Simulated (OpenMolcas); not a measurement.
Single-point calculation of CF3 (charge −1)

CF3, charge −1, computed with PBE/STO-3G, RKS (OpenMolcas 26.06).

The geometry comes from this level: PBE0-D4/def2-TZVPD.

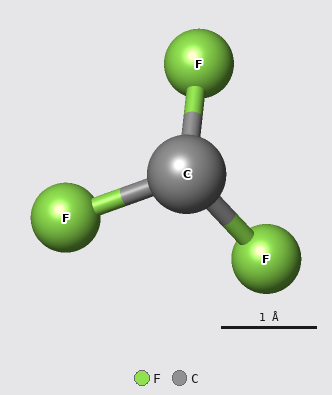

Fig. 1: The structure as given in the input (ball-and-stick view, seen at a tilt). Bond lengths as drawn: C–F 1.42 Å.

Input file
```
* CF3 Kohn-Sham DFT
>>> EXPORT MOLCAS_PRINT=2
&GATEWAY
BasLib=$CurrDir
Coord=geom.xyz
Basis=STO-3G
Group=NoSym
&SEWARD
GridInput
Grid=UltraFine
End of Grid
&SCF
Charge=-1
KSDFT=PBE
Thresholds=1e-10 1e-07 1e-07 1e-05
PrOrbitals=1 1
```

File geom.xyz
```
4

F     -1.222100     0.038800     0.331900
C     -0.066700    -0.100500    -0.481500
F      0.670200    -1.034400     0.293700
F      0.618700     1.096100    -0.144200
```

Run on 1 thread of Arm Neoverse V2, 24 GiB of memory available, shared host.

Command:
```bash
export MOLCAS_MEM=1860
pymolcas calc.inp > calc.log
```

The program's output
```
--- Start Module: gateway ---

                                              &GATEWAY

                       available to each process: 1.9 GB of memory, 1 thread

 Basis Set     1 Label: F.STO-3G
 Basis set is read from library:.
 basistype.tbl is not found

 Basis Set     2 Label: C.STO-3G
 Basis set is read from library:.
 basistype.tbl is not found

 Basis Set     3 Label: F.STO-3G
 Basis set is read from library:.
 basistype.tbl is not found

++    Symmetry information:
      ---------------------

                    Character Table for C1

                             E
                    a        1  x, y, xy, Rz, z, xz, Ry, yz, Rx, I
--

++    Basis set information:
      ----------------------

      Basis set label: F.STO-3G.........

      Electronic valence basis set:
      ------------------
      Associated Effective Charge   9.000000 au
      Associated Actual Charge      9.000000 au
      Nuclear Model: Point charge

      Shell  nPrim  nBasis  Cartesian Spherical Contaminant
         s       6       2        X
         p       3       1        X

      Basis set label: C.STO-3G.........

      Electronic valence basis set:
      ------------------
      Associated Effective Charge   6.000000 au
      Associated Actual Charge      6.000000 au
      Nuclear Model: Point charge

      Shell  nPrim  nBasis  Cartesian Spherical Contaminant
         s       6       2        X
         p       3       1        X

      Basis set label: F.STO-3G.........

      Electronic valence basis set:
      ------------------
      Associated Effective Charge   9.000000 au
      Associated Actual Charge      9.000000 au
      Nuclear Model: Point charge

      Shell  nPrim  nBasis  Cartesian Spherical Contaminant
         s       6       2        X
         p       3       1        X
--

++    Molecular structure info:
      -------------------------

                    ************************************************
                    **** Cartesian Coordinates / bohr, angstrom ****
                    ************************************************

     Center  Label                x              y              z                     x              y              z
        1      F1              -2.309434       0.073321       0.627200             -1.222100       0.038800       0.331900
        2      C2              -0.126045      -0.189917      -0.909903             -0.066700      -0.100500      -0.481500
        3      F3               1.266494      -1.954733       0.555013              0.670200      -1.034400       0.293700
        4      F4               1.169174       2.071329      -0.272499              0.618700       1.096100      -0.144200

                    ***************************************
                    *    InterNuclear Distances / bohr    *
                    ***************************************

               1 F1            2 C2            3 F3            4 F4
    1 F1       0.000000
    2 C2       2.683127        0.000000
    3 F3       4.111628        2.683229        0.000000
    4 F4       4.111229        2.682743        4.111377        0.000000

                    *******************************************
                    *    InterNuclear Distances / angstrom    *
                    *******************************************

               1 F1            2 C2            3 F3            4 F4
    1 F1       0.000000
    2 C2       1.419850        0.000000
    3 F3       2.175780        1.419903        0.000000
    4 F4       2.175569        1.419646        2.175647        0.000000

                    **************************************
                    *    Valence Bond Angles / degree    *
                    **************************************
                          Atom centers                 Phi
                      1 F1       2 C2       3 F3       100.03
                      1 F1       2 C2       4 F4       100.02
                      3 F3       2 C2       4 F4       100.03
--

            Nuclear Potential Energy            119.48322757 au

--- Stop Module: gateway /rc=_RC_ALL_IS_WELL_ ---

--- Start Module: seward ---

                                              &SEWARD

                       available to each process: 1.9 GB of memory, 1 thread

               SEWARD will generate:
                  Multipole Moment integrals up to order  2
                  Kinetic Energy integrals
                  Nuclear Attraction integrals (point charge)
                  One-Electron Hamiltonian integrals
                  Velocity integrals
                  Orbital angular momentum around (  0.0128   0.0193   0.0922 )
                  Velocity quadrupole around (  0.0128   0.0193   0.0922 )
                  Two-Electron Repulsion integrals

                   Integrals are discarded if absolute value <: 1.00E-14
                   Integral cutoff threshold is set to       <: 1.00E-16

            Nuclear Potential Energy            119.48322757 au

      Basis set specifications :
      Symmetry species         a
      Basis functions           20

--- Stop Module: seward /rc=_RC_ALL_IS_WELL_ ---

--- Start Module: scf ---

                                                &SCF

                       available to each process: 1.9 GB of memory, 1 thread

 ###############################################################################
 ###     Minimized-density-differences option turned off!                    ###
 ###############################################################################
++    Input section:
      --------------

      Header of the integral files:

      Cartesian coordinates in angstrom:
      -----------------------------------------------------
      No.  Label        X            Y            Z
      -----------------------------------------------------
       1   F1        -1.22210000   0.03880000   0.33190000
       2   C2        -0.06670000  -0.10050000  -0.48150000
       3   F3         0.67020000  -1.03440000   0.29370000
       4   F4         0.61870000   1.09610000  -0.14420000
      -----------------------------------------------------
      Nuclear repulsion energy =  119.48322757
--

++    Orbital specifications:
      -----------------------

      Symmetry species               1
                                     a
      Frozen orbitals                0
      Aufbau                        17
      Start temperature = 0.500
      End temperature   = 0.010
      Temperature Factor= 0.460
      Deleted orbitals               0
      Total number of orbitals      20
      Number of basis functions     20
--

      Molecular charge                          -1.000

      Numerical integration parameters
      --------------------------------
      Radial quadrature type:                         MHL
      Size of radial grid:                            99
      Lebedev angular grid:                           41
      Angular grid pruned with the crowding factor:  1.00E+10
                                 and fading factor:  1.00E+01
      Screening threshold for integral computation:   1.00E-11
      Radial quadrature accuracy:                     1.00E-25
      Maximum batch size:                             128
      AO values are stored on disk
      The same grid will be used for all iterations.

      DFT functional specifications
      -----------------------------
      Using Libxc version: 6.2.2
      Please cite the following reference:
      S. Lehtola, C. Steigemann, M. J.T. Oliveira, and M. A.L. Marques.,  SoftwareX 7, 1–5 (2018) doi:10.1016/j.softx.2017.11.002

      * Perdew, Burke & Ernzerhof
        - J. P. Perdew, K. Burke, and M. Ernzerhof.,  Phys. Rev. Lett. 77, 3865 (1996) doi:10.1103/PhysRevLett.77.3865
        - J. P. Perdew, K. Burke, and M. Ernzerhof.,  Phys. Rev. Lett. 78, 1396 (1997) doi:10.1103/PhysRevLett.78.1396
      * Perdew, Burke & Ernzerhof
        - J. P. Perdew, K. Burke, and M. Ernzerhof.,  Phys. Rev. Lett. 77, 3865 (1996) doi:10.1103/PhysRevLett.77.3865
        - J. P. Perdew, K. Burke, and M. Ernzerhof.,  Phys. Rev. Lett. 78, 1396 (1997) doi:10.1103/PhysRevLett.78.1396

++    Optimization specifications:
      ----------------------------

      SCF Algorithm: Conventional
      D(i)-D(i-1) density differences are used
      Number of density matrices in core                 5
      Maximum number of NDDO SCF iterations            400
      Maximum number of HF SCF iterations              400
      Threshold for SCF energy change             1.00E-10
      Threshold for density matrix                1.00E-07
      Threshold for Fock matrix                   1.00E-07
      Threshold for linear dependence             1.00E-09
      Threshold at which DIIS is turned on        1.50E-01
      Maximum depth in the DIIS procedure                5
      Maximum depth in the BFGS Hessian update          30
      Threshold at which QNR/C2DIIS is turned on  7.50E-02
      Threshold for Norm(delta) (QNR/C2DIIS)      1.00E-05
      All orbitals punched on: SCFORB
--

      Input vectors read from INPORB
      Orbital file label: *Guess orbitals

++ Convergence information
                                   PBE        iterations: Energy and convergence statistics

Iter     Tot. PBE        One-elec.       Two-elec.     Energy      Max Dij or  Max Fij      DNorm      TNorm      AccCon     Time
         Energy          Energy          Energy        Change      Delta Norm                                                in Sec.
   1  -329.576650961  -753.990248164   304.930369632   0.00E+00    3.40E-02*   1.52E-01*    9.30E+00   8.25E+01   None         0.
   2  -331.211248652  -756.958218685   306.263742464  -1.63E+00*   5.46E-01*   2.49E-01*    3.36E+00   8.26E+01   EDIIS        0.
   3  -330.974950069  -752.257006127   301.798828489   2.36E-01*   4.73E-02*   1.58E-01*    2.56E+00   8.21E+01   EDIIS        0.
   4  -332.204443997  -754.860968221   303.173296654  -1.23E+00*   2.28E-01*   7.12E-02*    2.63E+00   8.22E+01   EDIIS        0.
   5  -332.217160816  -753.922162938   302.221774551  -1.27E-02*   9.42E-02*   5.85E-02*    9.40E-01   8.21E+01   EDIIS        0.
   6  -332.251311531  -754.722229425   302.987690324  -3.42E-02*   7.42E-02*   2.94E-02*    3.89E-01   8.22E+01   EDIIS        0.
   7  -332.253888940  -754.294324664   302.557208153  -2.58E-03*   1.07E-02*   1.54E-02*    2.92E-01   8.21E+01   EDIIS        0.

       Fermi aufbau procedure completed!
      nOcc=   17

   8  -332.257774845  -754.507593976   302.766591562  -3.89E-03*   1.35E-04*   1.96E-03*    4.18E-02   8.22E+01   c2DIIS       0.
   9  -332.257862474  -754.480078325   302.738988281  -8.76E-05*   1.39E-04*   3.12E-05*    9.38E-04   8.22E+01   QNRc2DIIS    0.
  10  -332.257862466  -754.480347124   302.739257088   8.12E-09*   8.31E-05*   4.37E-05*    7.44E-04   8.22E+01   QNRc2DIIS    0.
  11  -332.257862482  -754.480193525   302.739103474  -1.53E-08*   2.26E-06    1.61E-06*    4.46E-04   8.22E+01   QNRc2DIIS    0.
  12  -332.257862482  -754.480184521   302.739094470  -1.01E-11    3.27E-07    2.48E-07*    1.09E-05   8.22E+01   QNRc2DIIS    0.
  13  -332.257862482  -754.480186430   302.739096378   0.00E+00    8.60E-09    4.94E-09     1.59E-06   8.22E+01   QNRc2DIIS    0.

       Convergence after  13 Iterations
--

 *****************************************************************************************************************************
 *                                             SCF/KS-DFT Program, Final results                                             *
 *                                                       Final Results                                                       *
 *****************************************************************************************************************************

::    Total KS-DFT energy                            -332.2578624816
      One-electron energy                            -754.4801864299
      Two-electron energy                             302.7390963783
      Nuclear repulsion energy                        119.4832275699
      Kinetic energy (interpolated)                   330.1711975566
      Virial theorem                                    1.0063199484
      Total spin, S(S+1)                                0.0000000000
      Total spin, S                                     0.0000000000
      Max non-diagonal density matrix element           0.0000000087
      Max non-diagonal Fock matrix element              0.0000000016

      All orbitals with orbital energies smaller than  E(LUMO)+0.5 are printed

++    Molecular orbitals:
      -------------------

      Title: RKS-DFT orbitals

      Molecular orbitals for symmetry species 1: a

          Orbital            1         2         3         4         5         6         7         8         9        10
          Energy          -23.5046  -23.5043  -23.5042   -9.2548   -0.6614   -0.5770   -0.5769   -0.0693    0.0619    0.0619
          Occ. No.          2.0000    2.0000    2.0000    2.0000    2.0000    2.0000    2.0000    2.0000    2.0000    2.0000

          Orbital           11        12        13        14        15        16        17        18        19        20
          Energy            0.1306    0.2099    0.2099    0.2406    0.2406    0.2471    0.3701    0.6739    0.6740    0.7329
          Occ. No.          2.0000    2.0000    2.0000    2.0000    2.0000    2.0000    2.0000    0.0000    0.0000    0.0000

--

++    Molecular charges:
      ------------------

      Mulliken charges per centre and basis function type
      ---------------------------------------------------

                F1      C2      F3      F4
      1s       3.9483  3.6178  3.9483  3.9483
      2px      1.6098  0.6839  1.7927  1.8104
      2pz      1.7779  1.2289  1.7935  1.9226
      2py      1.9213  0.6974  1.7228  1.5759
      Total    9.2574  6.2280  9.2574  9.2573

      N-E     -0.2574 -0.2280 -0.2574 -0.2573

      Total electronic charge=   34.000000

      Total            charge=   -1.000000
--

++    Molecular properties:
      ---------------------

      Charge (e):
                      =   -1.0000
      Dipole Moment (debye):
      Origin of the operator (angstrom)=    0.0068    0.0102    0.0488
                   X=  2.3771E-01               Y=  3.5848E-01               Z=  1.7126E+00           Total=  1.7658E+00
      Center of Charge (angstrom)
                     X=   -0.04269702               Y=   -0.06443980               Z=   -0.30774933
      Quadrupole Moment (debye*angstrom):
      Origin of the operator (angstrom)=    0.0068    0.0102    0.0488
                  XX= -2.0295E+01              XY=  8.0131E-03              XZ=  3.5376E-02              YY= -2.0289E+01
                  YZ=  5.3297E-02              ZZ= -2.0045E+01
      In traceless form (debye*angstrom)
                  XX= -1.2865E-01              XY=  1.2020E-02              XZ=  5.3064E-02              YY= -1.1883E-01
                  YZ=  7.9945E-02              ZZ=  2.4748E-01
--

--- Stop Module: scf /rc=_RC_ALL_IS_WELL_ ---
--- Module scf spent 2 seconds ---

.##################.
.# Happy landing! #.
.##################.

    Timing: Wall=3.16 User=2.49 System=0.66
```

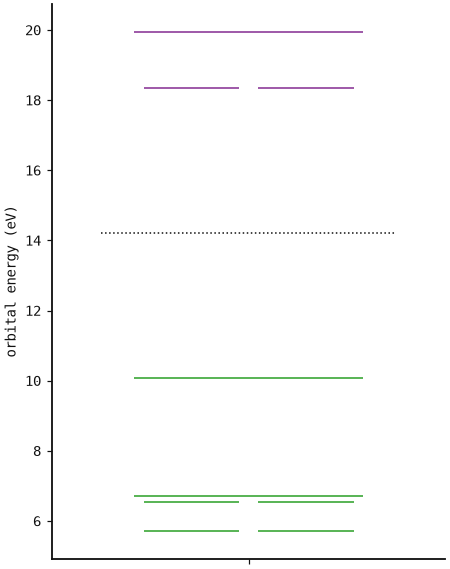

Fig. 2: Orbital energies near the frontier; the dotted line parts filled from empty levels, and levels within 0.02 eV of each other stand side by side. Highest filled 10.07 eV, lowest empty 18.34 eV, 8.27 eV apart.

Results in brief

| quantity | value |
| --- | --- |
| outcome | converged |
| total energy | −332.257862 hartree |
| basis functions | 20 |
| HOMO | 10.07 eV |
| LUMO | 18.34 eV |
| wall time | 3.6 s |
| peak memory | 0.37 GiB |
